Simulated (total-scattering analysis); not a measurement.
# Coordination and bond angles in liquid (K₀.₅₉,Li₀.₄₁)I

1000 atoms of liquid (K₀.₅₉,Li₀.₄₁)I at 1000 K were simulated by classical molecular dynamics, Lennard-Jones and Coulomb ion parameters for SPC/E (Joung and Cheatham, J. Phys. Chem. B 112, 9020 (2008)), full charges. The density is 2.30 g/cm³. All curves are averages over 8.4 ps. How it was made: 1000 atoms placed at random at 2.62 g/cm³, melted at 1800 K for 8 ps, cooled at 100 K/ps. Whether it lies above its melting point isn't tested.

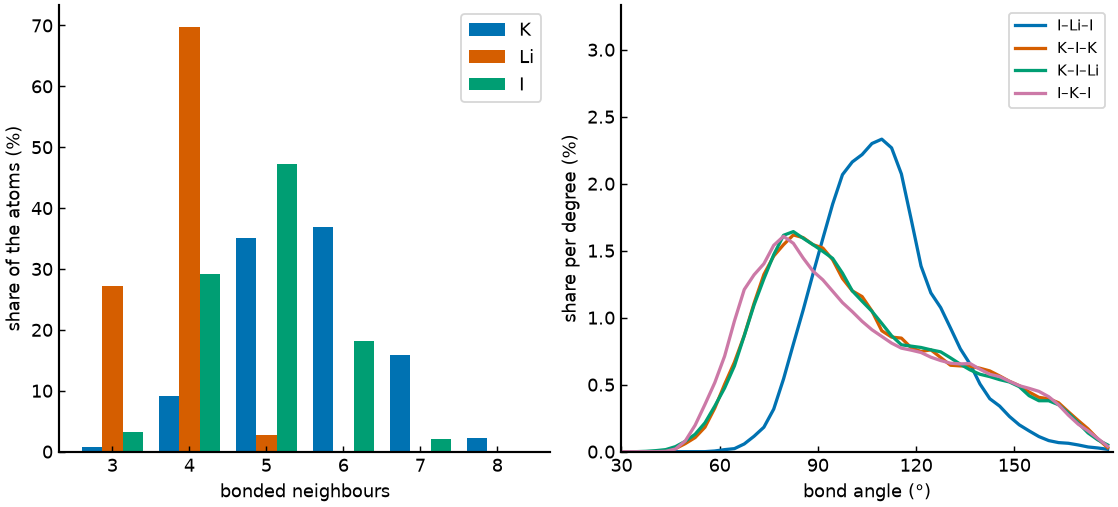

Two atoms count as bonded up to 5.22 Å for K–I and 4.10 Å for Li–I, each the first minimum of its pair function. K atoms have five or six neighbours about equally often (35 and 37 %; 5.65 on average). 70 % of the Li atoms have four neighbours (3.75 on average). 47 % of the I atoms have five neighbours (4.87 on average). The I–Li–I angle is most common between 98° and 116°. The K–I–K angle spreads widely and is most common between 74° and 94°. The K–I–Li angle spreads widely and is most common between 76° and 98°.

Run time: 1.8 min on 1 thread of Arm Neoverse V1, shared host (LAMMPS, dynamics of 29145 steps in all, K59Li41I100, 1000 atoms).
